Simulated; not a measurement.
# Thermal expansion of CdO

Monteponite (CdO) in the cubic space group Fm3̄m, with a = 4.690 Å. Computed with PBEsol phonons from the program in the quasi-harmonic approximation.

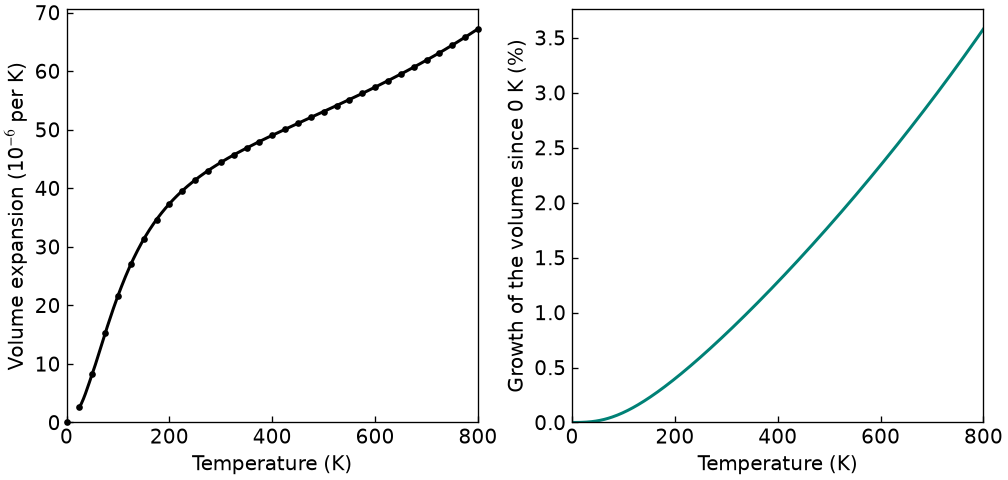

At 300 K the volume grows by 44.4 × 10⁻⁶ per kelvin, which is 14.8 × 10⁻⁶ for a length. From 0 to 800 K the volume grows by 3.58 % in all. These are quasi-harmonic values: phonons at several volumes, no other anharmonic effects.

Cost of the run (DFPT phonons, PBEsol, CdO, 2 atoms, k-mesh 16×16×16, cutoff 420 eV, q-mesh 4×4×4): 3.4 min of wall time on 8 threads of Arm Neoverse V1, shared host.
